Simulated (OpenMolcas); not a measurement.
# Cl⁴⁺: CASSCF and CASPT2 terms and fine-structure levels

Aim: the low terms and levels of Cl⁴⁺, with their order and spacing, then second-order correlation under several settings.

The numbers are computed with OpenMolcas 26.06 (state-averaged CASSCF and CASPT2, spin-orbit coupling by RASSI with atomic mean-field integrals), except any that are marked as measured or tabulated.

## 1. Starting point

```
Species                           : Cl⁴⁺ (chlorine, Z = 17, 13 electrons)
Basis                             : ANO-RCC [8s7p5d4f2g], 100 functions
Scalar Hamiltonian                : DKH2, point nucleus
Inactive shells                   : 1s 2s 2p
Active space                      : 3 electrons in 8 orbitals (3s 3p 4s 4p)
Some configurations of this space : 3p3, 3s 3p2, 3s2 3p
Orbitals                          : optimised for each spin and parity, averaged over the low roots
```

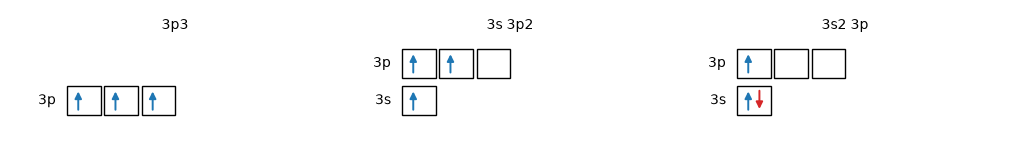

Outer shells as boxes.

Each step is its own input file, run in one work folder so that later steps find the files of earlier ones. Labels, J, g values, rates, χT and fits are worked out afterwards by a script from the matrices that RASSI stores.

## 2. GATEWAY and SEWARD: basis and integrals

Input file a.inp:

```
&GATEWAY
Coord
1

Cl 0.0 0.0 0.0
Basis=ANO-RCC
Group=XYZ
NoMove
AngMom=0.0 0.0 0.0
AMFI
&SEWARD
```

Log:

```text
Basis set label: CL.ANO-RCC.........

      Electronic valence basis set:
      ------------------
      Associated Effective Charge  17.000000 au
      Associated Actual Charge     17.000000 au
      Nuclear Model: Point charge

      Shell  nPrim  nBasis  Cartesian Spherical Contaminant
         s      17       8        X
         p      12       7        X
         d       5       5                 X
         f       4       4                 X
         g       2       2                 X
                  Relativistic Douglas-Kroll-Hess integrals:
                    - DKH order of Hamiltonian: 2
                    - DKH order of Properties : 0
                  Atomic mean-field integrals
```

## 3. A small preliminary run for start orbitals

Input file a.inp:

```
&RASSCF
FileOrb=start.orb
Symmetry=2
Spin=4
nActEl=3 0 0
Inactive=2 3
Ras2=1 3
CIRoot=1 1 1
SDav=1
CIMx=300
Iter=120 100
PrWF=0.3
OrbListing=Nothing
MaxOrb=0
Atom
>>> COPY $Project.JobIph JOBPRE
```

Its output is not shown; its orbitals start the next step.

## 4. CASSCF: quartets of odd parity, 1 root

Input file a.inp:

```
&RASSCF
FileOrb=start.orb
Symmetry=2
Spin=4
nActEl=3 0 0
Inactive=2 3
Ras2=2 6
CIRoot=1 1 1
SDav=26
CIMx=300
Iter=120 100
PrWF=0.3
OrbListing=Nothing
MaxOrb=0
Atom
>>> COPY $Project.JobIph JOB001
```

Log, cut to the lines that bear on the results:

```text
[...]
      Number of active orbitals                  8
[...]
      Spin quantum number                      1.5
[...]
      Active orbitals                            2   6
[...]
      Number of CSFs                            26
      Number of root(s) required                 1
[...]
 ###    WARNING: Problems in orbital optimization.                           ###
 ###                                                                         ###
 ###                                                                         ###
[...]
      Convergence after  4 iterations
[...]
      Natural orbitals and occupation numbers for root  1
      sym 1:   0.000000   0.000000
      sym 2:   0.999590   0.999590   0.999590   0.000410   0.000410   0.000410
::    RASSCF root number  1 Total energy:   -455.26235989
```

The warning on the orbital optimisation comes with active orbitals that are nearly full or empty in all roots, whose rotations are then almost redundant.

## 5. CASSCF: doublets of odd parity, 11 roots

Input file a.inp:

```
&RASSCF
FileOrb=start.orb
Symmetry=2
Spin=2
nActEl=3 0 0
Inactive=2 3
Ras2=2 6
CIRoot=11 11 1
SDav=94
CIMx=300
Iter=120 100
PrWF=0.3
OrbListing=Nothing
MaxOrb=0
Atom
>>> COPY $Project.JobIph JOB002
```

Log, cut to the lines that bear on the results:

```text
[...]
      Number of active orbitals                  8
[...]
      Spin quantum number                      0.5
[...]
      Active orbitals                            2   6
[...]
      Number of CSFs                            94
      Number of root(s) required                11
[...]
      Convergence after 12 iterations
[...]
      Natural orbitals and occupation numbers for root  1
      sym 1:   1.946795   0.000954
      sym 2:   0.025953   0.025953   0.999590   0.000027   0.000700   0.000027
      Natural orbitals and occupation numbers for root  2
      sym 1:   1.946795   0.000954
      sym 2:   0.025953   0.999590   0.025953   0.000700   0.000027   0.000027
      Natural orbitals and occupation numbers for root  3
      sym 1:   1.946795   0.000954
      sym 2:   0.999590   0.025953   0.025953   0.000027   0.000027   0.000700
::    RASSCF root number  1 Total energy:   -456.31004821
::    RASSCF root number  2 Total energy:   -456.31004821
[...]
::    RASSCF root number  8 Total energy:   -455.14849114
::    RASSCF root number  9 Total energy:   -455.04252508
::    RASSCF root number 10 Total energy:   -455.04252508
::    RASSCF root number 11 Total energy:   -455.04252508
```

## 6. CASSCF: quartets of even parity, 3 roots

Input file a.inp:

```
&RASSCF
FileOrb=start.orb
Symmetry=1
Spin=4
nActEl=3 0 0
Inactive=2 3
Ras2=2 6
CIRoot=3 3 1
SDav=30
CIMx=300
Iter=120 100
PrWF=0.3
OrbListing=Nothing
MaxOrb=0
Atom
>>> COPY $Project.JobIph JOB003
```

Log, cut to the lines that bear on the results:

```text
[...]
      Number of active orbitals                  8
[...]
      Spin quantum number                      1.5
[...]
      Active orbitals                            2   6
[...]
      Number of CSFs                            30
      Number of root(s) required                 3
[...]
      Convergence after  4 iterations
[...]
      Natural orbitals and occupation numbers for root  1
      sym 1:   0.999801   0.000199
      sym 2:  -0.000000   0.999706   0.999706  -0.000000   0.000294   0.000294
      Natural orbitals and occupation numbers for root  2
      sym 1:   0.999801   0.000199
      sym 2:   0.999706   0.000000   0.999706   0.000294   0.000000   0.000294
      Natural orbitals and occupation numbers for root  3
      sym 1:   0.999801   0.000199
      sym 2:   0.999706   0.999706   0.000000   0.000294   0.000294   0.000000
::    RASSCF root number  1 Total energy:   -455.95377294
::    RASSCF root number  2 Total energy:   -455.95377294
::    RASSCF root number  3 Total energy:   -455.95377294
```

## 7. Reference wave functions, doublets of even parity, 9 roots

Input file a.inp:

```
&RASSCF
FileOrb=start.orb
Symmetry=1
Spin=2
nActEl=3 0 0
Inactive=2 3
Ras2=2 6
CIRoot=9 9 1
SDav=74
CIMx=300
Iter=120 100
PrWF=0.3
OrbListing=Nothing
MaxOrb=0
Atom
>>> COPY $Project.JobIph JOB004
```

Log, cut to the lines that bear on the results:

```text
[...]
      Number of active orbitals                  8
[...]
      Spin quantum number                      0.5
[...]
      Active orbitals                            2   6
[...]
      Number of CSFs                            74
      Number of root(s) required                 9
[...]
      Convergence after  8 iterations
[...]
      Natural orbitals and occupation numbers for root  1
      sym 1:   0.999508   0.000492
      sym 2:   0.450165   0.228241   1.319486   0.000475   0.000241   0.001393
      Natural orbitals and occupation numbers for root  2
      sym 1:   0.999508   0.000492
      sym 2:   1.079072   0.007041   0.911778   0.001139   0.000007   0.000962
      Natural orbitals and occupation numbers for root  3
      sym 1:   0.999508   0.000492
      sym 2:   0.000074   0.990326   1.007492   0.000000   0.001045   0.001063
::    RASSCF root number  1 Total energy:   -455.73520585
::    RASSCF root number  2 Total energy:   -455.73520585
[...]
::    RASSCF root number  6 Total energy:   -455.62497912
::    RASSCF root number  7 Total energy:   -455.52728813
::    RASSCF root number  8 Total energy:   -455.52728813
::    RASSCF root number  9 Total energy:   -455.52728813
```

## 8. State interaction with spin-orbit coupling

Input file a.inp:

```
&RASSI
NrOfJobIphs=4 1 11 3 9
1
1 2 3 4 5 6 7 8 9 10 11
1 2 3
1 2 3 4 5 6 7 8 9
IphNames
JOB001
JOB002
JOB003
JOB004
EJob
SpinOrbit
DIPRint=1.0
SOCoupling=1000.0
Subsets=2
MEES
Property=10
'ANGMOM' 1 'ANGMOM' 2 'ANGMOM' 3 'MLTPL  1' 1 'MLTPL  1' 2 'MLTPL  1' 3
'AMFI' 1 'AMFI' 2 'AMFI' 3 'MLTPL  2' 6
SOProperty=3
'ANGMOM' 1 'ANGMOM' 2 'ANGMOM' 3
```

Log:

```text
SPIN-FREE ENERGIES:
  (Shifted by EMIN (a.u.) =       -456.3100482136)

 SF State       Relative EMIN(au)   Rel lowest level(eV)    D:o, cm**(-1)      L_eff

     2             0.0000000000        0.0000000000              0.0000         1.0
     3             0.0000000000        0.0000000000              0.0000         1.0
     4             0.0000000000        0.0000000000              0.0000         1.0
    13             0.3562752758        9.6947441405          78193.3848         1.0
    14             0.3562752758        9.6947441405          78193.3848         1.0
    15             0.3562752758        9.6947441405          78193.3848         1.0
    16             0.5748423651       15.6422576284         126163.3162         2.0
    17             0.5748423651       15.6422576284         126163.3162         2.0
    18             0.5748423651       15.6422576284         126163.3162         2.0
    19             0.5748423651       15.6422576284         126163.3162         2.0
    20             0.5748423651       15.6422576284         126163.3162         2.0
    21             0.6850690893       18.6416795947         150355.2858         0.0
    22             0.7827600877       21.2999870853         171795.9817         1.0
    23             0.7827600877       21.2999870853         171795.9817         1.0
    24             0.7827600877       21.2999870853         171795.9817         1.0
     1             1.0476883246       28.5090516674         229941.0088         0.0
     8             1.1615570699       31.6075780752         254932.3097         2.0
     9             1.1615570699       31.6075780752         254932.3097         2.0
     7             1.1615570699       31.6075780752         254932.3097         2.0
     5             1.1615570699       31.6075780752         254932.3097         2.0
     6             1.1615570699       31.6075780752         254932.3097         2.0
    10             1.2675231371       34.4910616597         278189.1733         1.0
    11             1.2675231371       34.4910616597         278189.1733         1.0
    12             1.2675231371       34.4910616597         278189.1733         1.0
     Dipole printing threshold changed to   1.00000000E+00

++ Dipole transition strengths (spin-free states):
   -----------------------------------------------
     for osc. strength at least  1.00000000E+00

  ( Max oscillator strength is only   0.39409379248920995      )
--
Eigenvalues of complex Hamiltonian:
   -----------------------------------
  (Shifted by EMIN (a.u.) =       -456.3100482136)

 SO State       Relative EMIN(au)   Rel lowest level(eV)    D:o, cm**(-1)     J-value

     1            -0.0041300244        0.0000000000              0.0000         0.4
     2            -0.0041300244        0.0000000000              0.0000         0.4
     3             0.0020634817        0.1685338875           1359.3175         1.1
     4             0.0020634817        0.1685338875           1359.3175         1.1
     5             0.0020634817        0.1685338875           1359.3175         1.2
     6             0.0020634817        0.1685338875           1359.3175         1.2
     7             0.3526232185        9.7077502878          78298.2865         0.4
     8             0.3526232185        9.7077502878          78298.2865         0.4
     9             0.3548313339        9.7678361679          78782.9118         1.1
    10             0.3548313339        9.7678361679          78782.9118         1.0
    11             0.3548313339        9.7678361679          78782.9118         1.3
    12             0.3548313339        9.7678361679          78782.9118         1.2
    13             0.3583824395        9.8644666734          79562.2894         2.3
    14             0.3583824395        9.8644666734          79562.2894         2.3
    15             0.3583824395        9.8644666734          79562.2894         1.2
    16             0.3583824395        9.8644666734          79562.2894         2.2
    17             0.3583824395        9.8644666734          79562.2894         2.2
    18             0.3583824395        9.8644666734          79562.2894         1.2
    19             0.5746486674       15.7493705352         127027.2400         1.1
    20             0.5746486674       15.7493705352         127027.2400         1.1
    21             0.5746486674       15.7493705352         127027.2400         1.2
    22             0.5746486674       15.7493705352         127027.2400         1.2
    23             0.5749925063       15.7587268672         127102.7039         2.1
    24             0.5749925063       15.7587268672         127102.7039         2.1
    25             0.5749925063       15.7587268672         127102.7039         1.9
    26             0.5749925063       15.7587268672         127102.7039         1.9
    27             0.5749925063       15.7587268672         127102.7039         1.9
    28             0.5749925063       15.7587268672         127102.7039         1.9
    29             0.6850121831       18.7525147857         151249.2319         0.4
    30             0.6850121831       18.7525147857         151249.2319         0.4
    31             0.7800099089       21.3375345976         172098.8228         0.4
    32             0.7800099089       21.3375345976         172098.8228         0.4
    33             0.7842413414       21.4526777398         173027.5149         1.3
    34             0.7842413414       21.4526777398         173027.5149         1.3
    35             0.7842413414       21.4526777398         173027.5149         1.0
    36             0.7842413414       21.4526777398         173027.5149         1.0
    37             1.0476111370       28.6193349745         230830.5037         1.0
    38             1.0476111370       28.6193349745         230830.5037         1.0
    39             1.0476111370       28.6193349745         230830.5037         1.3
    40             1.0476111370       28.6193349745         230830.5037         1.3
    41             1.1613231353       31.7135960804         255787.4026         1.2
Weights of the five most important spin-orbit-free states for each spin-orbit state.

 SO State  Total energy (au)           Spin-free states, spin, and weights
 -------------------------------------------------------------------------------------------------------
    1        -0.004130       4 0.5  0.3333    3 0.5  0.3333    2 0.5  0.3333   10 0.5  0.0000   11 0.5  0.0000
    2        -0.004130       4 0.5  0.3333    3 0.5  0.3333    2 0.5  0.3333   10 0.5  0.0000   12 0.5  0.0000
    3         0.002063       4 0.5  0.6562    3 0.5  0.2140    2 0.5  0.1298    1 1.5  0.0000    5 0.5  0.0000
    4         0.002063       4 0.5  0.6624    3 0.5  0.1915    2 0.5  0.1461    1 1.5  0.0000    5 0.5  0.0000
    5         0.002063       3 0.5  0.5000    2 0.5  0.5000    1 1.5  0.0000    8 0.5  0.0000    9 0.5  0.0000
    6         0.002063       2 0.5  0.5575    3 0.5  0.4278    4 0.5  0.0147    1 1.5  0.0000    9 0.5  0.0000
    7         0.352623      15 1.5  0.3333   13 1.5  0.3333   14 1.5  0.3333   21 0.5  0.0002   22 0.5  0.0000
    8         0.352623      14 1.5  0.3333   15 1.5  0.3333   13 1.5  0.3333   21 0.5  0.0002   23 0.5  0.0000
    9         0.354831      15 1.5  0.5324   13 1.5  0.3772   14 1.5  0.0903   20 0.5  0.0000   19 0.5  0.0000
   10         0.354831      15 1.5  0.5913   13 1.5  0.2435   14 1.5  0.1651   20 0.5  0.0000   19 0.5  0.0000
   11         0.354831      14 1.5  0.5295   13 1.5  0.3727   15 1.5  0.0978   16 0.5  0.0000   17 0.5  0.0000
   12         0.354831      14 1.5  0.5484   13 1.5  0.3398   15 1.5  0.1118   16 0.5  0.0000   17 0.5  0.0000
```

These steps took 31 s in all on 1 thread, shared host.

The roots that group into whole terms:

```csv
configuration,term,E (cm-1)
3s2 3p,2P*,0.0
3s 3p2,4P,78193
3s 3p2,2D,126163
3s 3p2,2S,150355
3s 3p2,2P,171796
3p3,4S*,229941
3p3,2D*,254932
3p3,2P*,278189
```

Fine-structure levels, from the RASSI matrices grouped by J:

| Configuration | Term | J | E (cm-1) | Leading % |
| --- | --- | --- | --- | --- |
| 3s2 3p | 2P* | 1/2 | 0.0 | 100 |
| 3s2 3p | 2P* | 3/2 | 1359 | 100 |
| 3s 3p2 | 4P | 1/2 | 78298 | 100 |
| 3s 3p2 | 4P | 3/2 | 78783 | 100 |
| 3s 3p2 | 4P | 5/2 | 79562 | 100 |
| 3s 3p2 | 2D | 3/2 | 127027 | 100 |
| 3s 3p2 | 2D | 5/2 | 127103 | 100 |
| 3s 3p2 | 2S | 1/2 | 151249 | 100 |
| 3s 3p2 | 2P | 1/2 | 172099 | 100 |
| 3s 3p2 | 2P | 3/2 | 173028 | 100 |
| 3p3 | 4S* | 3/2 | 230831 | 100 |
| 3p3 | 2D* | 3/2 | 255787 | 100 |
| 3p3 | 2D* | 5/2 | 255843 | 100 |
| 3p3 | 2P* | 1/2 | 279044 | 100 |
| 3p3 | 2P* | 3/2 | 279183 | 100 |

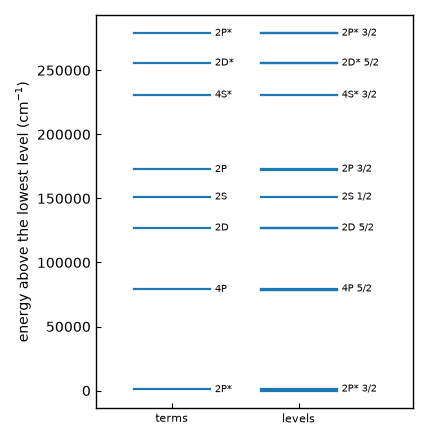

Terms (left) and the levels that spin-orbit coupling splits them into (right).

Orbitals of the lowest block:

```csv
shell,space,energy (hartree),mean occupation,⟨r²⟩ (bohr²)
1s,inactive,-107.7484,2.000,0.0111
2s,inactive,-13.0508,2.000,0.228
2p,inactive,-10.4739,6.000,0.202
3s,RAS2,,0.545,2.12
3p,RAS2,,2.453,2.46
4s,RAS2,,0.001,3.97
4p,RAS2,,0.002,3.87
```

The strongest lines between these levels (CASSCF energies, vacuum wavelengths; moments from the reference wave functions; branching within the model space):

```csv
upper,lower,type,λ (nm),A (s-1),branching %
3s 3p2 2P 3/2,3s2 3p 2P* 1/2,E1,57.79,2.57e+09,16.4
3s 3p2 2P 1/2,3s2 3p 2P* 1/2,E1,58.11,1.00e+10,64.5
3s 3p2 2P 3/2,3s2 3p 2P* 3/2,E1,58.25,1.31e+10,83.6
3s 3p2 2P 1/2,3s2 3p 2P* 3/2,E1,58.57,5.52e+09,35.5
3p3 4S* 3/2,3s 3p2 4P 1/2,E1,65.56,2.30e+09,16.9
3p3 2P* 3/2,3s 3p2 2D 3/2,E1,65.72,6.93e+08,6.5
3p3 2P* 3/2,3s 3p2 2D 5/2,E1,65.75,5.06e+09,47.1
3p3 4S* 3/2,3s 3p2 4P 3/2,E1,65.77,4.56e+09,33.5
3p3 2P* 1/2,3s 3p2 2D 3/2,E1,65.78,5.92e+09,55.0
3p3 4S* 3/2,3s 3p2 4P 5/2,E1,66.11,6.73e+09,49.5
3s 3p2 2S 1/2,3s2 3p 2P* 1/2,E1,66.12,2.65e+09,38.2
3s 3p2 2S 1/2,3s2 3p 2P* 3/2,E1,66.72,4.28e+09,61.8
3p3 2D* 3/2,3s 3p2 2D 3/2,E1,77.66,3.62e+09,68.1
3p3 2D* 5/2,3s 3p2 2D 5/2,E1,77.68,3.91e+09,73.2
3p3 2P* 3/2,3s 3p2 2S 1/2,E1,78.17,1.44e+09,13.4
3p3 2P* 1/2,3s 3p2 2S 1/2,E1,78.25,1.19e+09,11.0
3s 3p2 2D 3/2,3s2 3p 2P* 1/2,E1,78.72,1.82e+09,85.4
3s 3p2 2D 5/2,3s2 3p 2P* 3/2,E1,79.53,2.07e+09,100.0
3p3 2P* 1/2,3s 3p2 2P 1/2,E1,93.51,2.52e+09,23.4
3p3 2P* 3/2,3s 3p2 2P 3/2,E1,94.2,3.07e+09,28.6
3p3 2D* 3/2,3s 3p2 2P 1/2,E1,119.5,1.01e+09,19.0
3p3 2D* 5/2,3s 3p2 2P 3/2,E1,120.8,1.12e+09,20.9
```

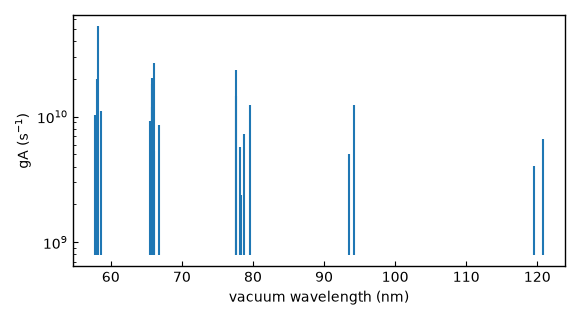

The lines as sticks of height gA, A times the degeneracy of the upper level: electric dipole blue, forbidden lines red.

[end of part 1 of 3]
